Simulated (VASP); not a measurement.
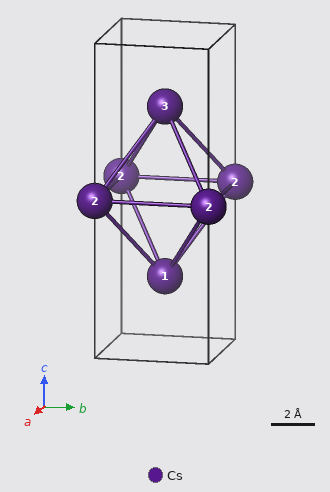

Fig. 1: The structure as given in the input (ball-and-stick view of the cell of the calculation, with the vacuum cut short, seen slightly off an axis; atoms are numbered from 1 in the order of the input).

# Cs: single-point calculation

The run: single-point calculation of Cs (slab, 3 atoms in the cell). Method and program: Kohn-Sham DFT of a periodic cell, PBE, VASP PAW PBE potentials, minimal, no spin polarisation (VASP 6.6.1).

The structure derives from a Materials Project entry. It belongs to a series of runs on one base structure; here: scf = ALGO=Normal IMIX=4 AMIX=0.4 BMIX=1.0 MAXMIX=-5 NELMDL=-5 EDIFF=1e-06 NELM=80 empty=6; the (0 0 1) slab of Cs, cut from the database cell, not relaxed.

INCAR:
```
PREC     = Accurate       # precision mode
ENCUT    = 500            # plane-wave cutoff, eV
EDIFF    = 1E-6           # SCF threshold, eV
ISMEAR   = 0              # smearing method
SIGMA    = 0.05           # smearing width, eV
LREAL    = False          # projectors in reciprocal space
LASPH    = True           # aspherical terms in the spheres
NELM     = 80             # most SCF steps
ALGO     = Normal         # electronic algorithm
ISIF     = 2              # what is computed and relaxed
LWAVE    = False          # write WAVECAR
LCHARG   = False          # write CHGCAR
LDIPOL   = True         
IDIPOL   = 3            
DIPOL    = 0.5 0.5 0.500
GGA      = PE             # functional
IMIX     = 4            
AMIX     = 0.4          
BMIX     = 1.0          
MAXMIX   = -5           
NELMDL   = -5           
NBANDS   = 20             # bands
```

KPOINTS:
```
regular mesh
0
Gamma
  3 3 1
```

POSCAR:
```
Cs
1.0
    5.5001509200      0.0000000000      0.0000000000
    0.0000000000      5.5001509200      0.0000000000
    0.0000000000      0.0000000000     23.1944779600
Cs
3
Direct
    0.5000000000      0.5000000000      0.3233528262
    0.0000000000      0.0000000000      0.5000000000
    0.5000000000      0.5000000000      0.6766471738
```

Command:
```bash
cat potpaw_PBE.64/Cs_sv/POTCAR > POTCAR
mpirun -np 1 vasp_std > vasp.out
```

OSZICAR:
```
N       E                     dE             d eps       ncg     rms          rms(c)
DAV:   1     0.223872754445E+03    0.22387E+03   -0.76308E+03   128   0.839E+02
DAV:   2     0.423759044380E+02   -0.18150E+03   -0.17840E+03   184   0.160E+02
DAV:   3    -0.672412706572E+00   -0.43048E+02   -0.42918E+02   140   0.794E+01
DAV:   4    -0.242373991266E+01   -0.17513E+01   -0.17492E+01   140   0.205E+01
DAV:   5    -0.244844860220E+01   -0.24709E-01   -0.24695E-01   168   0.221E+00    0.523E-01
DAV:   6    -0.234392203568E+01    0.10453E+00   -0.20156E-01   148   0.128E+00    0.297E-01
DAV:   7    -0.232838265260E+01    0.15539E-01   -0.77681E-02   164   0.645E-01    0.187E-01
DAV:   8    -0.232799884054E+01    0.38381E-03   -0.92376E-03   152   0.392E-01    0.767E-02
DAV:   9    -0.232779469941E+01    0.20414E-03   -0.21527E-03   148   0.175E-01    0.510E-02
DAV:  10    -0.232823135054E+01   -0.43665E-03   -0.91845E-04   132   0.105E-01    0.238E-02
DAV:  11    -0.232834432705E+01   -0.11298E-03   -0.11669E-04   172   0.320E-02    0.201E-02
DAV:  12    -0.232847372032E+01   -0.12939E-03   -0.31278E-04   124   0.415E-02    0.910E-03
DAV:  13    -0.232832095225E+01    0.15277E-03   -0.17533E-04   128   0.294E-02    0.779E-03
DAV:  14    -0.232839874302E+01   -0.77791E-04   -0.25835E-05   124   0.160E-02    0.385E-03
DAV:  15    -0.232847998366E+01   -0.81241E-04   -0.23592E-05   128   0.133E-02    0.340E-03
DAV:  16    -0.232849895964E+01   -0.18976E-04   -0.33312E-06   104   0.555E-03    0.230E-03
DAV:  17    -0.232853322127E+01   -0.34262E-04   -0.11394E-05    96   0.921E-03    0.117E-03
DAV:  18    -0.232855068242E+01   -0.17461E-04   -0.11539E-05   104   0.776E-03    0.834E-04
DAV:  19    -0.232855310941E+01   -0.24270E-05   -0.21535E-06   104   0.401E-03    0.219E-04
DAV:  20    -0.232855332748E+01   -0.21806E-06   -0.24415E-07   124   0.111E-03
   1 F= -.23285533E+01 E0= -.23223110E+01  d E =-.124847E-01
```

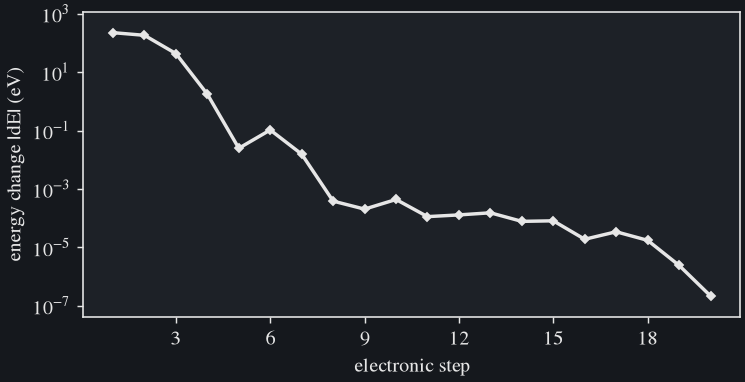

Fig. 2: Convergence of the self-consistent field: energy change |dE| against the electronic step. It takes 20 electronic steps. The density is held fixed in the first few steps, and dE rises again when its update begins.

Parts of OUTCAR:
```
PREC = Accurate
   ENCUT = 500
   EDIFF = 1E-6
   ISMEAR = 0
   LREAL = False
   LASPH = True
   NELM = 80
   ISIF = 2
   GGA = PE
   IMIX = 4
   AMIX = 0.4
   NELMDL = -5

 Found      3 irreducible k-points:

 Following reciprocal coordinates:
            Coordinates               Weight
  0.000000  0.000000  0.000000      1.000000
  0.333333  0.000000  0.000000      4.000000
  0.333333  0.333333  0.000000      4.000000
   k-points           NKPTS =      3   k-points in BZ     NKDIM =      3   number of bands    NBANDS=     20
   number of dos      NEDOS =    301   number of ions     NIONS =      3
   total plane-waves  NPLWV = 288000
   dimension x,y,z NGX =    40 NGY =   40 NGZ =  180
   dimension x,y,z NGXF=    80 NGYF=   80 NGZF=  360
   ions per type =               3
   NGX,Y,Z   is equivalent  to a cutoff of  12.09, 12.09, 12.90 a.u.
   NGXF,Y,Z  is equivalent  to a cutoff of  24.18, 24.18, 25.80 a.u.
 SYSTEM =  unknown system
   PREC   = accura    normal or accurate (medium, high low for compatibility)
   ISTART =      0    job   : 0-new  1-cont  2-samecut
   ICHARG =      2    charge: 1-file 2-atom 10-const
   ISPIN  =      1    spin polarized calculation?
   LNONCOLLINEAR =      F non collinear calculations
   LSORBIT =      F    spin-orbit coupling
   LASPH  =      T    aspherical Exc in radial PAW
   ENCUT  =  500.0 eV  36.75 Ry    6.06 a.u.  10.03 10.03 42.29*2*pi/ulx,y,z
   NELM   =     80;   NELMIN=  2; NELMDL= -5     # of ELM steps
   EDIFF  = 0.1E-05   stopping-criterion for ELM
   LREAL  =      F    real-space projection
   EDIFFG = 0.1E-04   stopping-criterion for IOM
   NSW    =      0    number of steps for IOM
   IBRION =     -1    ionic relax: 0-MD 1-quasi-New 2-CG
   NFREE  =      0    steps in history (QN), initial steepest desc. (CG)
   ISIF   =      2    stress and relaxation
   ISYM   =      2    0-nonsym 1-usesym 2-fastsym
   POTIM  = 0.5000    time-step for ionic-motion
   TEBEG  =    0.0;   TEEND  =   0.0 temperature during run
   PSTRESS=    0.0 pullay stress
   NELECT =      27.0000    total number of electrons
   NUPDOWN=      -1.0000    fix difference up-down
   EMIN   =  10.00;   EMAX   =-10.00  energy-range for DOS
   EFERMI =   0.00;   METHOD = LEGACY
   ISMEAR =     0;   SIGMA  =   0.05  broadening in eV -4-tet -1-fermi 0-gaus
   EFERMI_NEDOS =   21; number of points for ismear=-14 and -15
   IALGO  =     38    algorithm
   IMIX   =      4    mixing-type and parameters
     AMIX     =   0.40;   BMIX     =  1.00
     AMIX_MAG =   1.60;   BMIX_MAG =  1.00
  volume/ion in A,a.u.               =     233.89      1578.37
  Fermi-wavevector in a.u.,A,eV,Ry     =   0.552694  1.044440  4.156182  0.305471
  Thomas-Fermi vector in A             =   1.585245
   LORBIT       =      0    0 simple, 1 ext, 2 COOP (PROOUT), +10 PAW based schemes
   GGA     = PE    functional components
   LHFCALC =     F    Hartree Fock is set to
   AEXX    =    0.0000 exact exchange contribution
   IVDW    =     0    specifies the selected vdW correction
   LEPSILON=     F    determine dielectric tensor
   LRPA    =     F    only Hartree local field effects (RPA)
 non-spin polarized calculation
 Gauss-broadening in eV      SIGMA  =   0.05
  energy-cutoff  :      500.00
  volume of cell :      701.67
 maximum number of plane-waves:     17840
   NGX = 21   NGY = 21   NGZ = 85

 number of electron      26.9999996 magnetization

 dipolmoment           0.000000      0.000000      0.000000 electrons x Angstroem

 Free energy of the ion-electron system (eV)
  ---------------------------------------------------
  ext. energy  EPLUGINS =         0.00000000
  ---------------------------------------------------
  free energy    TOTEN  =        -2.32855333 eV

  energy without entropy =       -2.31606860  energy(sigma->0) =       -2.32231096

 E-fermi :  -0.8901     XC(G=0):  -3.2906     alpha+bet : -1.7348

 val. band max:       -0.9022938538   @ k =   0.3333   0.3333   0.0000
 cond. band min:      -0.4711538484   @ k =   0.3333   0.3333   0.0000
 fundamental gap:      0.4311400054
 Fermi energy:        -0.8901026620

 k-point     1 :       0.0000    0.0000    0.0000
  band No.  band energies     occupation
      1     -24.8393      2.00000
      2     -24.8392      2.00000
      3     -24.6079      2.00000
      4     -11.6638      2.00000
      5     -11.6602      2.00000
      6     -11.5970      2.00000
      7     -11.5970      2.00000
      8     -11.5965      2.00000
      9     -11.5965      2.00000
     10     -11.4000      2.00000
     11     -11.3830      2.00000
     12     -11.3830      2.00000
     13      -2.1674      2.00000
     14      -1.6720      2.00000
     15      -0.9522      1.92093
     16       0.1122      0.00000
     17       0.2072      0.00000
     18       0.4850      0.00000
     19       0.7566      0.00000
     20       1.0000      0.00000

 k-point     2 :       0.3333    0.0000    0.0000
  band No.  band energies     occupation
      1     -24.8379      2.00000
      2     -24.8379      2.00000
      3     -24.6066      2.00000
      4     -11.6576      2.00000
      5     -11.6563      2.00000
      6     -11.6469      2.00000
      7     -11.6453      2.00000
      8     -11.5925      2.00000
      9     -11.5924      2.00000
     10     -11.4305      2.00000
     11     -11.3957      2.00000
     12     -11.3793      2.00000
     13      -1.4918      2.00000
     14      -1.0566      2.00000
     15      -0.4060      0.00000
     16       0.0415      0.00000
     17       0.2663      0.00000
     18       0.3844      0.00000
     19       0.6214      0.00000
     20       0.9610      0.00000

 k-point     3 :       0.3333    0.3333    0.0000
  band No.  band energies     occupation
      1     -24.8366      2.00000
      2     -24.8366      2.00000
      3     -24.6052      2.00000
      4     -11.6518      2.00000
      5     -11.6506      2.00000
      6     -11.6414      2.00000
      7     -11.6409      2.00000
      8     -11.6407      2.00000
      9     -11.6396      2.00000
     10     -11.4264      2.00000
     11     -11.4260      2.00000
     12     -11.3926      2.00000
     13      -0.9023      1.26977
     14      -0.4712      0.00000
     15      -0.0000      0.00000
     16       0.2907      0.00000
     17       0.3761      0.00000
     18       0.5217      0.00000
     19       0.5485      0.00000
     20       0.6686      0.00000

------------------------ aborting loop because EDIFF is reached ----------------------------------------

 vacuum level on the upper side and lower side of the slab       (xc-potential included)        -0.447        -0.447

  FORCE on cell =-STRESS in cart. coord.  units (eV):
  Direction    XX          YY          ZZ          XY          YZ          ZX
  --------------------------------------------------------------------------------------
  -------------------------------------------------------------------------------------
  Total       -0.4640404     -0.4640404     -0.2830492      0.0000000     -0.0000000     -0.0000000
  in kB       -1.0595770     -1.0595770     -0.6463068      0.0000000     -0.0000000     -0.0000000
  external PRESSURE =      -0.9218203 kB  Pullay stress =       0.0000000 kB

 VOLUME and BASIS-vectors are now :
 -----------------------------------------------------------------------------
  energy-cutoff  :      500.00
  volume of cell :      701.67
      direct lattice vectors                 reciprocal lattice vectors
     5.500150920  0.000000000  0.000000000     0.181813193  0.000000000  0.000000000
     0.000000000  5.500150920  0.000000000     0.000000000  0.181813193  0.000000000
     0.000000000  0.000000000 23.194477960     0.000000000  0.000000000  0.043113710

 POSITION                                       TOTAL-FORCE (eV/Angst)
 -----------------------------------------------------------------------------------
      2.75008      2.75008      7.50000         0.000000      0.000000      0.032556
      0.00000      0.00000     11.59724         0.000000      0.000000     -0.000000
      2.75008      2.75008     15.69448        -0.000000     -0.000000     -0.032556
 -----------------------------------------------------------------------------------
    total drift:                                0.000000      0.000000     -0.000000

  FREE ENERGIE OF THE ION-ELECTRON SYSTEM (eV)
  ---------------------------------------------------
  free  energy   TOTEN  =        -2.3285533275 eV

  energy  without entropy=       -2.3160685981  energy(sigma->0) =       -2.32231096

 vacuum level on the upper side and lower side of the slab         0.829         0.829
```

CONTCAR:
```
Cs
   1.00000000000000
     5.5001509200000003    0.0000000000000000    0.0000000000000000
     0.0000000000000000    5.5001509200000003    0.0000000000000000
     0.0000000000000000    0.0000000000000000   23.1944779600000004
  Cs
     3
Direct
     0.5000000000000000    0.5000000000000000    0.3233528262000007
     0.0000000000000000    0.0000000000000000    0.5000000000000000
     0.5000000000000000    0.5000000000000000    0.6766471737999993

  0.00000000E+00  0.00000000E+00  0.00000000E+00
  0.00000000E+00  0.00000000E+00  0.00000000E+00
  0.00000000E+00  0.00000000E+00  0.00000000E+00
```

Results in brief:

```tsv
quantity	value
outcome	converged
electrons treated	27
free energy	−2.3286 eV
Fermi energy	−0.890 eV
gap on the k-point mesh	none (metallic)
largest force (length of the vector)	0.033 eV/Å
hardware	1 thread of Intel Xeon (Sapphire Rapids), 64 GiB of memory available, shared host
wall time	82 s
peak memory	0.53 GiB
```
